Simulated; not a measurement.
Run report: TiNi, single-point calculation

System: TiNi (P-1, 4 atoms in the cell).
Method: DFT PBEsol, scalar-relativistic, plane waves, PAW, no spin polarisation.

The structure derives from a Materials Project entry. Figures and captions count atoms from 1; the log counts them from 0 in places.

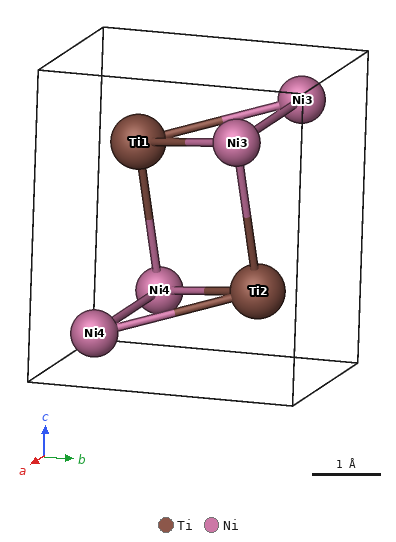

Fig. 1: The input geometry (ball-and-stick view of the cell of the calculation, seen slightly off an axis; atoms are numbered from 1 in the order of the input).

### The input
```yaml
crystal:
  lattice:
    - [2.799886, 0.0, 0.0]
    - [-0.001309, 4.1710899291, 0.0]
    - [-0.451859, -0.0090649934, 4.6490631623]
  atoms:
    - { symbol: Ti, position: [0.435392, 0.250447, 0.711678] }
    - { symbol: Ti, position: [0.564608, 0.749553, 0.288322] }
    - { symbol: Ni, position: [0.979041, 0.75054, 0.821953] }
    - { symbol: Ni, position: [0.020959, 0.24946, 0.178047] }
basis:
  ecutwfc: 420
  fft_grid_basis: typed
kpoints:
  mp_grid: { grid: [12, 8, 8] }
hamiltonian:
  xc: pbesol
  pseudopotentials: { kind: paw }
scf:
  occupations: { method: gaussian, width: 0.05 }
output:
  forces: true
  stress: true
  eigenvalues: true
  bader: true
  write_density: true
  volumetric_format: npy
```

Machine: 1 thread of Arm Neoverse V2, 112 GiB of memory available, shared host.

Run as:
```bash
dft run input.yaml --threads 1 --pin off --max-ram 2560MiB --backend cpu --events-out ev --progress --plain --runs-dir out
```

### What the program printed
```
Engine: dft, aarch64-unknown-linux-gnu
Pseudopotentials: kind: paw
Pseudopotential: Ti, paw, valence charge 12, recommended cutoff 420 eV (normal), Ti.paw
Pseudopotential: Ni, paw, valence charge 18, recommended cutoff 420 eV (normal), Ni.paw
Functional definition: PBEsol
  exchange = pbesol_x
  correlation = pbesol_c
Crystal: 4 atoms, lattice volume = 54.294 Å³
Basis set: ecut = 420 eV, 1061 PW (Γ), exchange–correlation on 40×60×64 points (8 copies of the dense FFT grid, shifted against one another)
Bands: 36, of which v1, the nominal top of the filled ones, is band 30 counted from 1 (29 counted from 0)
Symmetry: 2 space group operations
Space group: P-1 (ITA 2), of the structure as read, at distance tolerance 3.8e-5 Å
k-points: 388 of 768
Non-local potential: Ti, projectors of the file, l = 0: 3, l = 1: 2, l = 2: 3, l = 3: 1
Non-local potential: Ni, projectors of the file, l = 0: 3, l = 1: 2, l = 2: 3, l = 3: 1
PAW form: soft (Blöchl's): semilocal exchange-correlation on the pseudo side does not see the compensation charge
PAW frozen core: Ti, regenerated for the run's functional, and the local potential with it (the file was generated under x = pbe(κ = 0.804, μ = 0.2195149727645171), c = pbe(β = 0.06672455060314922))
PAW frozen core: Ni, regenerated for the run's functional, and the local potential with it (the file was generated under x = pbe(κ = 0.804, μ = 0.2195149727645171), c = pbe(β = 0.06672455060314922))
PAW one-centre angular grid: Ti, 590 points (default); XC on 64 Gauss nodes
PAW one-centre angular grid: Ni, 590 points (default); XC on 64 Gauss nodes
Initial density: superposition of atomic densities (neutral atoms: chi_scale 0, normalization atom), corrected by the library's trained network
Initial wavefunctions: pseudopotential atomic-orbital guess
Functional: x = pbesol(κ = 0.804, μ = 0.12345679012345678), c = pbesol(β = 0.046)
SCF iter   1: F=—  HF=-16559.352005 eV  |F-HF|=—  |Δ(HF+E_count)|=         —  Δρ=2.20e-2  dr2=1.51e-1  ethr=1.77e-3  ⟨swp⟩=3.4  Hψ=42321  notcnv=0
preconditioner: auto → Kerker (q_TF=auto, 2.774 Å⁻¹)  [metal: Δε(μ)=0.003 eV  Ē_g=3.709 eV  σ=0.050 eV  W_gap=0.03  n_scr=20 (ndim 8)  ℏωp=26.7 eV  f_vac=0.000  D(μ)=4.02/eV (n_scr^D=40)]
SCF iter   2: F=—  HF=-16559.330203 eV  |F-HF|=—  |Δ(HF+E_count)|=   2.18e-2  Δρ=3.65e-3  dr2=5.33e-3  ethr=2.52e-4  ⟨swp⟩=2.3  Hψ=23466  notcnv=0  defer=474
SCF iter   3: F=—  HF=-16559.329164 eV  |F-HF|=—  |Δ(HF+E_count)|=   1.04e-3  Δρ=1.58e-3  dr2=1.32e-3  ethr=8.89e-6  ⟨swp⟩=1.6  Hψ=16710  notcnv=0  defer=474
SCF iter   4: F=—  HF=-16559.328928 eV  |F-HF|=—  |Δ(HF+E_count)|=   2.36e-4  Δρ=3.86e-4  dr2=1.17e-4  ethr=2.19e-6  ⟨swp⟩=2.0  Hψ=18692  notcnv=0  defer=474
SCF iter   5: F=—  HF=-16559.328915 eV  |F-HF|=—  |Δ(HF+E_count)|=   1.36e-5  Δρ=2.05e-4  dr2=2.27e-5  ethr=1.95e-7  ⟨swp⟩=2.1  Hψ=21072  notcnv=0  defer=474
SCF iter   6: F=—  HF=-16559.328948 eV  |F-HF|=—  |Δ(HF+E_count)|=   3.34e-5  Δρ=5.30e-5  dr2=1.03e-6  ethr=3.78e-8  ⟨swp⟩=2.0  Hψ=18768  notcnv=0  defer=474
SCF iter   7: F=-16559.328948 eV  HF=-16559.328948 eV  |F-HF|=2.45e-8  |Δ(HF+E_count)|=   6.14e-8  Δρ=7.49e-6  dr2=3.67e-8  ethr=1.67e-10  ⟨swp⟩=8.4  Hψ=60204  notcnv=0
SCF 1 converged in 7 iterations: F = -16559.328948 eV  dr2 = 3.67e-8
  greatest PAW one-centre occupation: 1.000 electrons in one spin orbital (limit 2), on the Ni atom at site 3 (counted from 0), in its partial waves of l = 1
SCF converged after 7 iterations
Free energy (F): -16559.328948 eV
Harris-Foulkes:  -16559.328948 eV  (|F-HF|=2.45e-8)
Internal energy: -16559.323624 eV  (E = F + TS)
E sigma→0 (E₀):  -16559.326286 eV
Entropy (-TS):   -0.005324 eV (-1.331 meV/atom)
Fermi energy:    15.851732 eV
--- Per-component energies (eV) ---
  E_band       = -918.157690
  E_kinetic    = 1111.572491
  E_local      = -9380.441700  (includes V_loc(G=0)·N_el)
  E_nonlocal   = 1284.202625
  E_hartree    = 3955.546074
  E_xc         = -364.115226
  E_vxc        = -463.996748  (∫ρ·V_xc dr)
  E_paw        = -5230.456786  (= ΣΔE_a)
  E_vpaw       = -1380.582760  (= ΣTr[D̂ρ^β])
  E_aug_tail   = 0.001169  (compensation charges beyond the density's cutoff)
  E_ewald      = -7936.305617
  E_core_change = 0.673346  (= ΣΔE_core)
  E_smearing   = -0.005324  (= −TS)
  E_closure    = -0.000000  (closes the sum)
  Σ components = -16559.328948   (vs F -16559.328948, Δ=0.00e0)
--- Forces (eV/Å), atoms counted from 1 ---
  atom   1  Ti    -0.05384512    -0.00881453     0.25562502
  atom   2  Ti     0.05384512     0.00881453    -0.25562502
  atom   3  Ni    -0.04689683    -0.01218393     0.14267441
  atom   4  Ni     0.04689683     0.01218393    -0.14267441
  max |Σ_I F_I| component: 0.00e0 eV/Å
--- Stress (GPa, compression-positive) ---
       -6.198851       0.012485      -0.325234
        0.012485      -6.513518       0.149159
       -0.325233       0.149159      -6.773136
  P = ⅓ Tr σ = -6.4952 GPa (-64.952 kbar)
--- Band table (eV; the first three rows and the last of 388) ---
  k-point 0: bands = ["-87.3240", "-87.3195", "-47.9249", "-47.8926", "-47.8434", "-47.8290", "-47.8035", "-47.8031", "-40.8985", "-40.8502", "-17.3511", "-17.3229", "-17.1584", "-17.1312", "-16.9763", "-16.9633", "8.1864", "11.6444", "12.1508", "12.2167", "12.2845", "13.5773", "13.7257", "13.8295", "14.1058", "14.2909", "14.3467", "14.4902", "15.2791", "15.9818", "15.9875", "16.1893", "16.8117", "18.2115", "18.2333", "18.3962"]
  k-point 1: bands = ["-87.3240", "-87.3195", "-47.9249", "-47.8926", "-47.8434", "-47.8291", "-47.8036", "-47.8031", "-40.8974", "-40.8509", "-17.3477", "-17.3182", "-17.1619", "-17.1378", "-16.9759", "-16.9637", "8.3098", "11.6356", "12.1223", "12.2717", "12.3054", "13.5830", "13.6554", "13.8700", "14.1001", "14.2556", "14.2657", "14.4374", "15.2063", "15.9485", "15.9944", "16.1715", "16.6313", "18.1866", "18.3540", "18.3999"]
  k-point 2: bands = ["-87.3240", "-87.3195", "-47.9248", "-47.8927", "-47.8432", "-47.8294", "-47.8037", "-47.8031", "-40.8948", "-40.8530", "-17.3391", "-17.3051", "-17.1708", "-17.1555", "-16.9749", "-16.9649", "8.6679", "11.4115", "12.1696", "12.3553", "12.4282", "13.4676", "13.5961", "13.9440", "14.0367", "14.0865", "14.1996", "14.3565", "15.0857", "15.9192", "15.9683", "16.1124", "16.3936", "17.8513", "18.1514", "18.3044"]
  k-point 387: bands = ["-87.3197", "-87.3196", "-47.9092", "-47.9086", "-47.8458", "-47.8458", "-47.8191", "-47.8186", "-40.8100", "-40.8099", "-17.4765", "-17.4764", "-17.2890", "-17.2887", "-17.0779", "-17.0766", "11.6738", "11.6794", "12.1340", "12.1385", "13.1595", "13.1751", "13.2442", "13.2527", "14.4430", "14.4549", "15.3673", "15.3710", "16.2186", "16.2348", "16.4960", "16.5111", "16.8050", "16.8148", "18.1649", "18.1665"]
--- Bader charges: 4 sites ---
  site symbol  charge [e]  shift [e]
     0     Ti      1.1439     0.0042
     1     Ti      1.1439     0.0042
     2     Ni     -1.1439     0.0042
     3     Ni     -1.1438     0.0042
  estimated error of the sums over rays = 6.3e-4 e
```

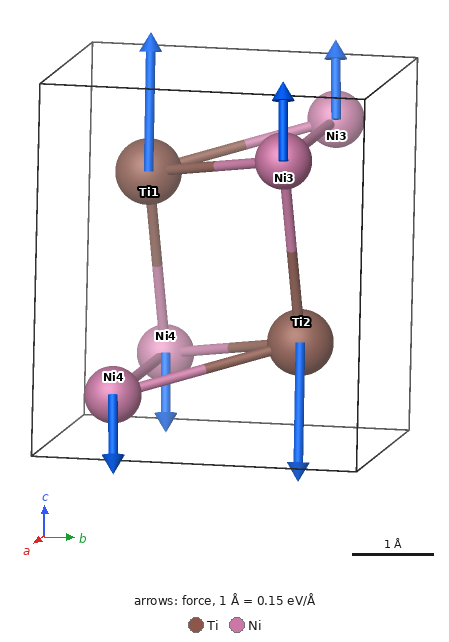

Fig. 2: Forces on the atoms as blue arrows (ball-and-stick view of the cell of the calculation, seen slightly off an axis; atoms are numbered from 1 in the order of the input). The largest act on Ti1, Ti2 (0.26 eV/Å); Ni3, Ni4 (0.15 eV/Å). The geometry is not a stationary point of this energy.

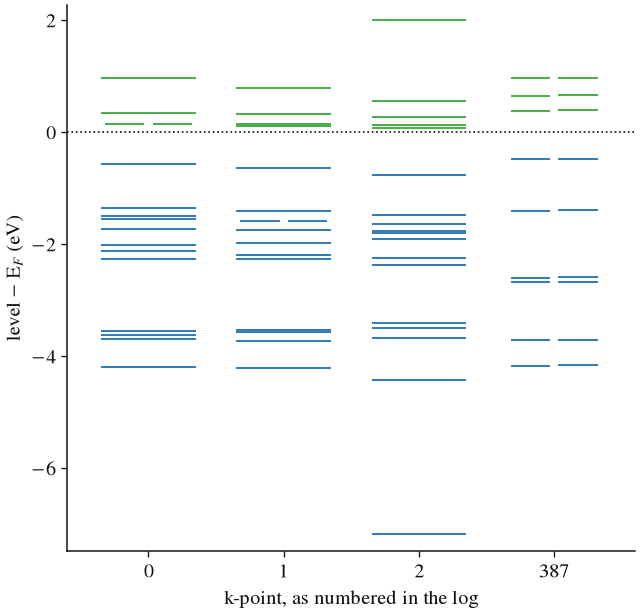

Fig. 3: Kohn–Sham levels near the Fermi level (dotted) at the few k-points that the log prints; levels within 0.02 eV of each other stand side by side. The system is metallic on the full mesh.

### Results in brief

```json
{"quantity": "outcome", "value": "converged"}
{"quantity": "space group (tolerance 0.01 Å)", "value": "P-1 (2)"}
{"quantity": "electrons treated", "value": "60"}
{"quantity": "free energy", "value": "−16559.3289 eV"}
{"quantity": "Fermi energy", "value": "15.852 eV"}
{"quantity": "gap on the k-point mesh", "value": "none (metallic)"}
{"quantity": "pressure", "value": "−6.50 GPa"}
{"quantity": "largest force (length of the vector)", "value": "0.261 eV/Å"}
{"quantity": "wall time", "value": "71 s"}
{"quantity": "peak memory", "value": "0.73 GiB"}
```

The run has no spin polarisation, so a magnetic state may lie lower. The cell is under a tension of 6.5 GPa at this level, so it is not at its equilibrium volume.
